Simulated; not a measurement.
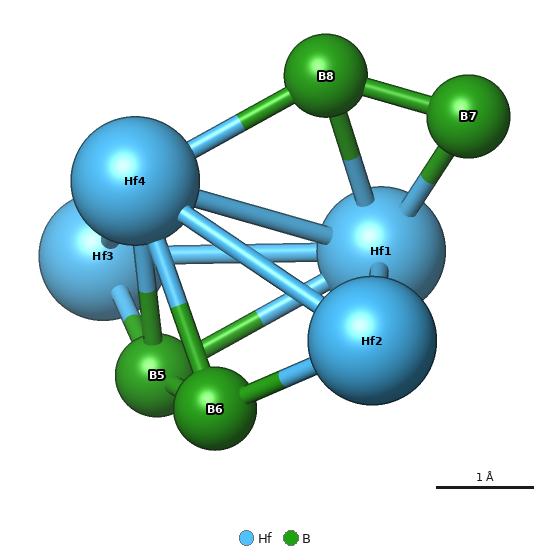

**Figure 1.** The structure as given in the input (ball-and-stick view, seen at a tilt; atoms are numbered from 1 in the order of the input). Sticks mark near contacts.

**Geometry relaxation of Hf$_{4}$B$_{4}$**

The run: geometry relaxation of Hf$_{4}$B$_{4}$. Method and program: RKS r2SCAN-D4/def2-SVP.

The geometry: GFN2-xTB start. Figures and captions count atoms from 1; the log counts them from 0 in places.

**Input file**
```yaml
crystal:
  periodic: [false, false, false]
  atoms:
    - {symbol: Hf, position_ang: [0.016650, -1.221900, -0.861300]}
    - {symbol: Hf, position_ang: [2.137230, 0.873670, -0.549110]}
    - {symbol: Hf, position_ang: [-1.925540, -1.400040, 1.693950]}
    - {symbol: Hf, position_ang: [-0.843270, 1.270300, 0.697470]}
    - {symbol: B, position_ang: [0.101340, -0.647330, 1.755010]}
    - {symbol: B, position_ang: [1.298450, 0.119770, 1.318440]}
    - {symbol: B, position_ang: [0.103450, 0.183540, -2.525760]}
    - {symbol: B, position_ang: [-0.888310, 0.821990, -1.528700]}
basis:
  gaussian: {orbitals: def2-SVP}
hamiltonian: {xc: r2scan, dispersion: d4}
scf: {lower_state_search: "off"}
output: {orbitals: {seedname: orbitals}}
relax: {f_tol: 0.02, max_steps: 100}
```

Run on 4 threads of Arm Neoverse V2, 23 GiB of memory available, shared host.

Run as:
```bash
dft run in.yaml --threads 4 --pin off --events-out ev --progress --plain --max-ram 4787MiB
```

**The program's output**
```
Functional definition: r2SCAN
  name "r2SCAN"
  cite "Furness, Kaplan, Ning, Perdew & Sun, J. Phys. Chem. Lett. 11, 8208 (2020) doi:10.1021/acs.jpclett.0c02405"
  cite "Furness, Kaplan, Ning, Perdew & Sun, J. Phys. Chem. Lett. 11, 9248 (2020) doi:10.1021/acs.jpclett.0c03077"
  parent r2scan
  parameter k0 = 0.174
  parameter k1 = 0.065
  parameter a1 = 4.9479
  exchange = r2scan_x(k0 = k0, k1 = k1, a1 = a1)
  correlation = r2scan_c
these checks for a lower state are left out or cut short: stability, starts, cluster_reference, orbital_swaps, neighbouring_geometries, increment
1872 factors; their error is unknown
mean field evaluation 1: about -7861.1020 eV, gradient 1.3e2 eV
mean field evaluation 2: about -6972.9898 eV, gradient 3.9e2 eV
mean field evaluation 4: about -7806.4351 eV, gradient 1.7e2 eV
mean field evaluation 8: about -7918.4389 eV, gradient 4.0e0 eV
mean field evaluation 16: about -7919.1063 eV, gradient 5.9e-1 eV
mean field -7919.10688368 eV, -291.0218102118 hartree, gradient 2.1e-6 eV, S^2 0.000000; 0 other end points of the search recorded, 0 dependent functions left out
the calculation of the forces begins
reference -7919.10689763 eV, -291.0218107244 hartree; 34, 34 occupied and 150, 150 virtual orbitals, 1872 factors
relax step   1: F+E_penalty+E_count = -7919.18678800 eV  Δ(F+E_penalty+E_count) = +0.000e0 eV  max|allowed force component| = 2.399e0 eV/Å  Δτ_max = 0.0000 Å  (107 SCF iters, accepted)
these checks for a lower state are left out or cut short: stability, starts, cluster_reference, orbital_swaps, neighbouring_geometries, increment
1872 factors; their error is unknown
mean field evaluation 32: about -7920.2124 eV, gradient 1.9e-6 eV
mean field -7920.21241921 eV, -291.0624378933 hartree, gradient 1.9e-6 eV, S^2 0.000000; 0 other end points of the search recorded, 0 dependent functions left out
the calculation of the forces begins
reference -7920.21243317 eV, -291.0624384063 hartree; 34, 34 occupied and 150, 150 virtual orbitals, 1872 factors
relax step   2: F+E_penalty+E_count = -7920.28949698 eV  Δ(F+E_penalty+E_count) = -1.103e0 eV  max|allowed force component| = 1.379e0 eV/Å  Δτ_max = 0.1966 Å  (51 SCF iters, accepted)
these checks for a lower state are left out or cut short: stability, starts, cluster_reference, orbital_swaps, neighbouring_geometries, increment
1872 factors; their error is unknown
mean field -7921.11554590 eV, -291.0956271869 hartree, gradient 2.2e-6 eV, S^2 0.000000; 0 other end points of the search recorded, 0 dependent functions left out
the calculation of the forces begins
reference -7921.11556002 eV, -291.0956277058 hartree; 34, 34 occupied and 150, 150 virtual orbitals, 1872 factors
relax step   3: F+E_penalty+E_count = -7921.18845811 eV  Δ(F+E_penalty+E_count) = -8.990e-1 eV  max|allowed force component| = 1.148e0 eV/Å  Δτ_max = 0.1951 Å  (51 SCF iters, accepted)
these checks for a lower state are left out or cut short: stability, starts, cluster_reference, orbital_swaps, neighbouring_geometries, increment
1872 factors; their error is unknown
mean field -7921.73696785 eV, -291.1184640222 hartree, gradient 1.9e-6 eV, S^2 0.000000; 0 other end points of the search recorded, 0 dependent functions left out
the calculation of the forces begins
reference -7921.73698220 eV, -291.1184645496 hartree; 34, 34 occupied and 150, 150 virtual orbitals, 1872 factors
relax step   4: F+E_penalty+E_count = -7921.81057847 eV  Δ(F+E_penalty+E_count) = -6.221e-1 eV  max|allowed force component| = 7.743e-1 eV/Å  Δτ_max = 0.1950 Å  (48 SCF iters, accepted)
these checks for a lower state are left out or cut short: stability, starts, cluster_reference, orbital_swaps, neighbouring_geometries, increment
1872 factors; their error is unknown
mean field evaluation 64: about -7922.0222 eV, gradient 5.9e-5 eV
mean field -7922.02224021 eV, -291.1289475884 hartree, gradient 1.5e-6 eV, S^2 0.000000; 0 other end points of the search recorded, 0 dependent functions left out
the calculation of the forces begins
reference -7922.02225445 eV, -291.1289481113 hartree; 34, 34 occupied and 150, 150 virtual orbitals, 1872 factors
relax step   5: F+E_penalty+E_count = -7922.09655488 eV  Δ(F+E_penalty+E_count) = -2.860e-1 eV  max|allowed force component| = 3.864e-1 eV/Å  Δτ_max = 0.1948 Å  (51 SCF iters, accepted)
these checks for a lower state are left out or cut short: stability, starts, cluster_reference, orbital_swaps, neighbouring_geometries, increment
1872 factors; their error is unknown
mean field -7922.03365480 eV, -291.1293670664 hartree, gradient 2.8e-6 eV, S^2 0.000000; 0 other end points of the search recorded, 0 dependent functions left out
the calculation of the forces begins
reference -7922.03366914 eV, -291.1293675935 hartree; 34, 34 occupied and 150, 150 virtual orbitals, 1872 factors
relax step   6: F+E_penalty+E_count = -7922.10768643 eV  Δ(F+E_penalty+E_count) = -1.113e-2 eV  max|allowed force component| = 5.263e-1 eV/Å  Δτ_max = 0.1083 Å  (46 SCF iters, accepted)
these checks for a lower state are left out or cut short: stability, starts, cluster_reference, orbital_swaps, neighbouring_geometries, increment
1872 factors; their error is unknown
mean field -7922.05954405 eV, -291.1303184790 hartree, gradient 2.7e-6 eV, S^2 0.000000; 0 other end points of the search recorded, 0 dependent functions left out
the calculation of the forces begins
reference -7922.05955829 eV, -291.1303190024 hartree; 34, 34 occupied and 150, 150 virtual orbitals, 1872 factors
relax step   7: F+E_penalty+E_count = -7922.13385259 eV  Δ(F+E_penalty+E_count) = -2.617e-2 eV  max|allowed force component| = 2.031e-1 eV/Å  Δτ_max = 0.0834 Å  (43 SCF iters, accepted)
these checks for a lower state are left out or cut short: stability, starts, cluster_reference, orbital_swaps, neighbouring_geometries, increment
1872 factors; their error is unknown
mean field -7922.06765410 eV, -291.1306165178 hartree, gradient 2.5e-6 eV, S^2 0.000000; 0 other end points of the search recorded, 0 dependent functions left out
the calculation of the forces begins
reference -7922.06766836 eV, -291.1306170418 hartree; 34, 34 occupied and 150, 150 virtual orbitals, 1872 factors
relax step   8: F+E_penalty+E_count = -7922.14195487 eV  Δ(F+E_penalty+E_count) = -8.102e-3 eV  max|allowed force component| = 8.007e-2 eV/Å  Δτ_max = 0.0312 Å  (38 SCF iters, accepted)
these checks for a lower state are left out or cut short: stability, starts, cluster_reference, orbital_swaps, neighbouring_geometries, increment
1872 factors; their error is unknown
mean field evaluation 96: about -7922.2614 eV, gradient 9.5e0 eV
mean field -7922.06794313 eV, -291.1306271395 hartree, gradient 2.7e-6 eV, S^2 0.000000; 0 other end points of the search recorded, 0 dependent functions left out
the calculation of the forces begins
reference -7922.06795739 eV, -291.1306276636 hartree; 34, 34 occupied and 150, 150 virtual orbitals, 1872 factors
relax step   9: F+E_penalty+E_count = -7922.14223873 eV  Δ(F+E_penalty+E_count) = -2.839e-4 eV  max|allowed force component| = 1.704e-2 eV/Å  Δτ_max = 0.0059 Å  (34 SCF iters, accepted)
```

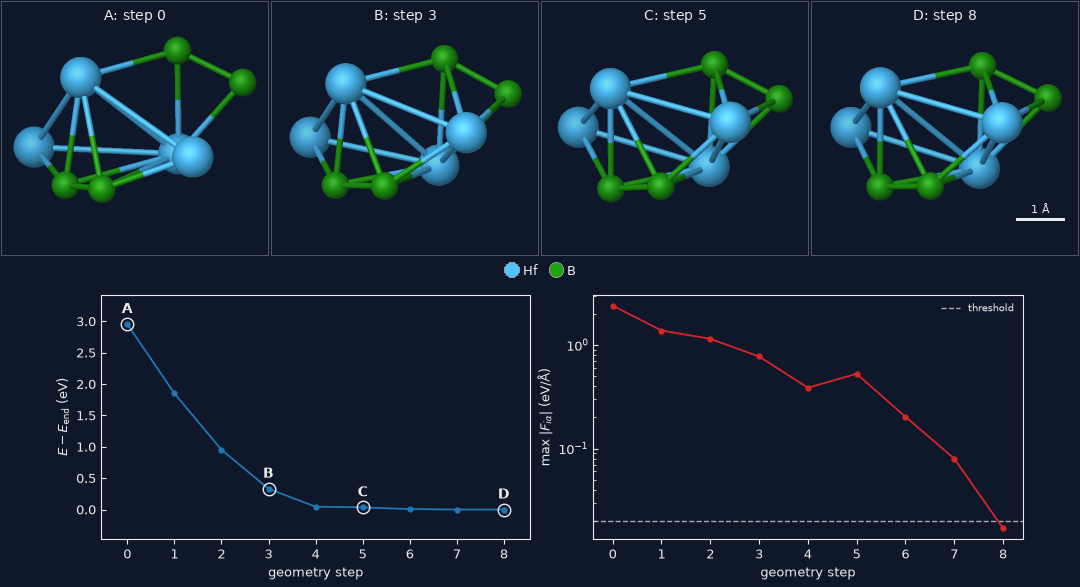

**Figure 2.** Frames of the relaxation (ball-and-stick view, seen at a tilt) above the curves, on which the letters mark them (the first geometry is step 0 here and step 1 in the log).

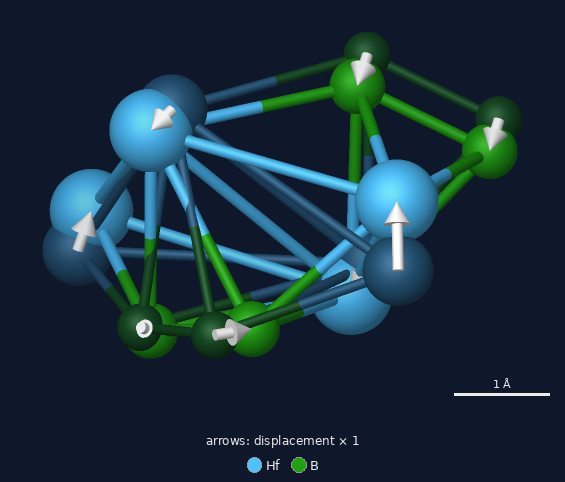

**Figure 3.** Start (faint) and end (solid) with the displacements as white arrows, at true length (ball-and-stick view, seen at a tilt). The two geometries are laid on each other by the best rigid fit. After 8 geometry steps the energy has fallen by 2.955 eV. Largest force component: 2.4 eV/Å at the start, 0.017 eV/Å at the end. The atom that moves furthest after the best rigid fit is Hf2 (0.74 Å). Largest moves by element: Hf 0.74 Å, B 0.44 Å. Among the contacts that change: Hf2–B8 3.181 → 2.301 Å, Hf2–B7 2.919 → 2.267 Å, Hf1–B6 2.863 → 2.332 Å, Hf1–B5 2.680 → 2.300 Å. Among the angles that change: B6–Hf4–B8 99.7° → 78.9°, Hf3–B5–B6 157.7° → 139.2°, Hf2–Hf4–B8 67.6° → 50.2°. (Atoms are counted from 1 in the order of the input.)

```
Total energy: -7922.14225299 eV, -291.1333579766 hartree
Atom 0 at     0.139674    -1.416640    -0.550795 Å, force    -0.002958     0.013274     0.017044 eV/Å
Atom 1 at     1.572939     1.282168    -0.843476 Å, force     0.005168     0.003244    -0.007501 eV/Å
Atom 2 at    -2.081102    -1.096385     1.420779 Å, force     0.012675    -0.003170    -0.006593 eV/Å
Atom 3 at    -0.717443     1.263116     0.987177 Å, force    -0.002533     0.006639    -0.002094 eV/Å
Atom 4 at     0.061094    -0.781091     1.657971 Å, force    -0.001350    -0.006425    -0.007772 eV/Å
Atom 5 at     1.283467    -0.003962     0.909932 Å, force    -0.007727    -0.010880     0.002422 eV/Å
Atom 6 at     0.354987     0.032401    -2.291198 Å, force    -0.001276    -0.002843     0.003438 eV/Å
Atom 7 at    -0.613615     0.720393    -1.290390 Å, force    -0.001999     0.000161     0.001056 eV/Å
Dipole moment:    -0.072099     0.179335     0.246066 e Å
Checks for a lower state left out: stability, starts, cluster_reference, orbital_swaps, neighbouring_geometries, increment
```

**Trajectory as extended XYZ (Å, eV, eV/Å), 9 frames, from step=1 to step=9**
```
8
Properties=species:S:1:pos:R:3:forces:R:3 step=1 energy=-7919.18679
Hf    0.0167   -1.2219   -0.8613    0.4641  -0.5822   2.0184
Hf    2.1372    0.8737   -0.5491   -2.0907  -0.1126  -0.8691
Hf   -1.9255   -1.4000    1.6940    0.2500   0.5305  -1.0969
Hf   -0.8433    1.2703    0.6975    0.6950   0.0514   0.5790
B     0.1013   -0.6473    1.7550   -2.3989  -1.8038   0.4492
B     1.2985    0.1198    1.3184    1.9402   1.3912  -1.6537
B     0.1035    0.1835   -2.5258    0.9055   0.4457   0.1711
B    -0.8883    0.8220   -1.5287    0.2346   0.0798   0.4020
8
Properties=species:S:1:pos:R:3:forces:R:3 step=2 energy=-7920.28950
Hf    0.0541   -1.2379   -0.7363    0.1019  -0.7715   1.3396
Hf    1.9684    0.8767   -0.6498   -1.3788   0.7777  -1.3158
Hf   -1.9321   -1.3666    1.5976   -0.1778   0.3144  -0.7429
Hf   -0.7928    1.2829    0.7422    0.5077   0.1323   0.5621
B     0.0827   -0.6848    1.7377   -1.1599  -0.9185   0.2923
B     1.2974    0.1217    1.2543    0.7269   0.2621  -1.1489
B     0.1741    0.1919   -2.4610    0.9157   0.1259   0.7064
B    -0.8519    0.8161   -1.4849    0.4642   0.0777   0.3073
8
Properties=species:S:1:pos:R:3:forces:R:3 step=3 energy=-7921.18846
Hf    0.0685   -1.2847   -0.6344    0.1569  -0.5019   0.6510
Hf    1.8343    0.9505   -0.7708   -0.9981   0.8618  -0.6615
Hf   -1.9628   -1.3421    1.5398   -0.3319   0.3496  -0.4243
Hf   -0.7517    1.2950    0.7914    0.2701  -0.0965   0.4946
B     0.0540   -0.7153    1.7339   -0.3463  -0.2030   0.1644
B     1.2908    0.0924    1.1611    0.0663  -0.2354  -1.1476
B     0.2639    0.1861   -2.3781    0.5031  -0.1964   0.5542
B    -0.7971    0.8182   -1.4429    0.6799   0.0217   0.3693
8
Properties=species:S:1:pos:R:3:forces:R:3 step=4 energy=-7921.81058
Hf    0.1026   -1.3388   -0.5694    0.1407  -0.1540   0.1624
Hf    1.7055    1.0731   -0.8509   -0.2038   0.7743   0.0896
Hf   -2.0086   -1.2859    1.4981   -0.2845   0.4198  -0.1820
Hf   -0.7281    1.2823    0.8589   -0.1519  -0.1555   0.5914
B     0.0298   -0.7263    1.7356    0.0928   0.0206  -0.1116
B     1.2741    0.0356    1.0278   -0.0519  -0.2573  -0.5927
B     0.3242    0.1395   -2.3211   -0.1547  -0.5122  -0.1547
B    -0.6996    0.8204   -1.3791    0.6134  -0.1357   0.1975
8
Properties=species:S:1:pos:R:3:forces:R:3 step=5 energy=-7922.09656
Hf    0.1671   -1.4016   -0.5412   -0.3265   0.0391  -0.0952
Hf    1.5993    1.2324   -0.8872    0.2019   0.1588   0.3395
Hf   -2.0717   -1.1492    1.4268   -0.1946   0.0263  -0.0137
Hf   -0.7489    1.2631    1.0001    0.2456  -0.0749  -0.1718
B     0.0301   -0.7485    1.6914    0.3864  -0.0965  -0.1949
B     1.2681   -0.0063    0.9019   -0.0139   0.2829   0.1932
B     0.3295    0.0375   -2.3144   -0.0159  -0.0867   0.0540
B    -0.5734    0.7726   -1.2774   -0.2829  -0.2490  -0.1111
8
Properties=species:S:1:pos:R:3:forces:R:3 step=6 energy=-7922.10769
Hf    0.1072   -1.4000   -0.5593    0.2037  -0.1725   0.0932
Hf    1.5625    1.3057   -0.8166   -0.0931  -0.0041  -0.2171
Hf   -2.0837   -1.0607    1.4745   -0.0561  -0.3503   0.0362
Hf   -0.7389    1.2207    0.9797    0.1322   0.5263  -0.1043
B     0.0872   -0.8069    1.6580   -0.2453  -0.0006  -0.0451
B     1.2844   -0.0069    0.9047    0.0108  -0.1764   0.0484
B     0.3949    0.0293   -2.3006   -0.0953   0.1305   0.0241
B    -0.6136    0.7188   -1.3404    0.1432   0.0469   0.1645
8
Properties=species:S:1:pos:R:3:forces:R:3 step=7 energy=-7922.13385
Hf    0.1656   -1.4210   -0.5404   -0.1560   0.0907  -0.1818
Hf    1.5738    1.2779   -0.8476   -0.0403  -0.0483  -0.0069
Hf   -2.0899   -1.0961    1.3993    0.2031   0.0911  -0.0072
Hf   -0.7002    1.2734    0.9863   -0.1280  -0.1102   0.0977
B     0.0564   -0.7816    1.6568   -0.1234  -0.0102   0.0780
B     1.2810   -0.0032    0.9183    0.1311   0.0761  -0.0529
B     0.3322    0.0392   -2.2986    0.1428  -0.1186   0.1100
B    -0.6190    0.7113   -1.2741   -0.0293   0.0293  -0.0369
8
Properties=species:S:1:pos:R:3:forces:R:3 step=8 energy=-7922.14196
Hf    0.1366   -1.4143   -0.5500    0.0208  -0.0324   0.0010
Hf    1.5738    1.2811   -0.8451    0.0016  -0.0038   0.0179
Hf   -2.0763   -1.0992    1.4189   -0.0801  -0.0049   0.0045
Hf   -0.7179    1.2652    0.9881    0.0129  -0.0184  -0.0108
B     0.0596   -0.7814    1.6595    0.0597   0.0313  -0.0061
B     1.2816   -0.0040    0.9102    0.0021   0.0066  -0.0002
B     0.3552    0.0309   -2.2912   -0.0199   0.0224  -0.0008
B    -0.6127    0.7217   -1.2904    0.0029  -0.0008  -0.0054
8
Properties=species:S:1:pos:R:3:forces:R:3 step=9 energy=-7922.14224
Hf    0.1397   -1.4166   -0.5508   -0.0030   0.0133   0.0170
Hf    1.5729    1.2822   -0.8435    0.0052   0.0032  -0.0075
Hf   -2.0811   -1.0964    1.4208    0.0127  -0.0032  -0.0066
Hf   -0.7174    1.2631    0.9872   -0.0025   0.0066  -0.0021
B     0.0611   -0.7811    1.6580   -0.0014  -0.0064  -0.0078
B     1.2835   -0.0040    0.9099   -0.0077  -0.0109   0.0024
B     0.3550    0.0324   -2.2912   -0.0013  -0.0028   0.0034
B    -0.6136    0.7204   -1.2904   -0.0020   0.0002   0.0011
```

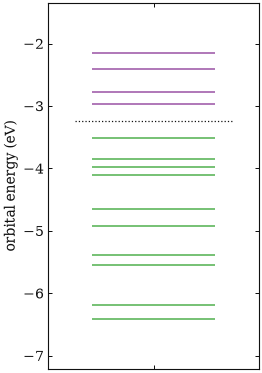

**Figure 4.** Orbital energies near the frontier; the dotted line parts filled from empty levels, and levels within 0.02 eV of each other stand side by side. Highest filled −3.52 eV, lowest empty −2.97 eV, 0.55 eV apart.

**Key numbers**

- outcome: converged
- total energy: −7922.1423 eV
- mean-field energy: −7922.0680 eV
- dispersion energy: −0.0743 eV
- HOMO: −3.52 eV
- LUMO: −2.97 eV
- largest force (length of the vector) at the end: 0.022 eV/Å
- dipole moment: 1.50 D
- wall time: 98 s (CPU time 6.3 min)
- peak memory: 0.33 GiB
